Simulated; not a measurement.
# Counting the atoms in a cell of ZnCu₂SnTe₄

ZnCu₂SnTe₄, tetragonal, space group I4̄2m (No. 121); a = 6.001 Å and c = 11.966 Å. The picture shows the structure after relaxing cell and atoms with PBEsol with D3(BJ) dispersion.

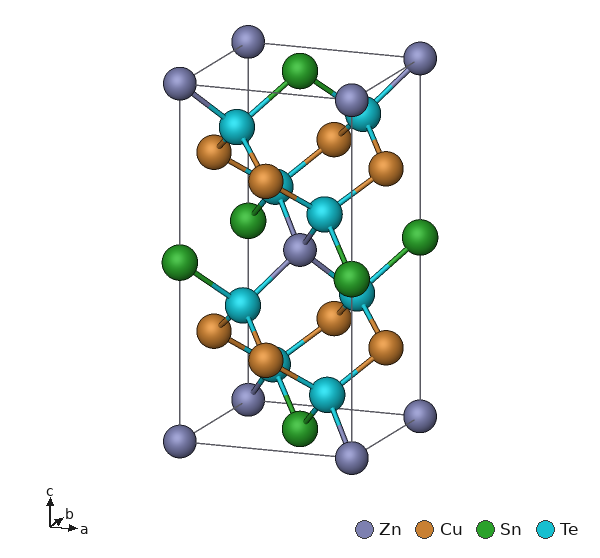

An atom on a face belongs half to this cell, one on an edge a quarter and one at a corner an eighth, since the neighbouring cells share it. That gives:

| element | place | drawn | share of each | atoms |
| --- | --- | --- | --- | --- |
| Zn | at a corner | 8 | 1/8 | 1 |
| Zn | inside | 1 | 1 | 1 |
| Cu | on a face | 8 | 1/2 | 4 |
| Sn | on an edge | 4 | 1/4 | 1 |
| Sn | on a face | 2 | 1/2 | 1 |
| Te | inside | 8 | 1 | 8 |

So the cell holds 2 Zn, 4 Cu, 2 Sn and 8 Te, which is two formula units of ZnCu₂SnTe₄.

Its volume is 430.95 Å³ and the atoms in it weigh 1643.16 u, so the density is 1643.16 × 1.6605 / 430.95 = 6.33 g/cm³.

The run says nothing on whether this crystal structure is the stable one.

The run (cell relaxation, PBEsol+D3(BJ), ZnCu2SnTe4, 8 atoms, k-mesh 8×8×8, cutoff 420 eV) took 1.9 min on 4 threads of Intel Xeon 6975P-C (Granite Rapids), shared host.
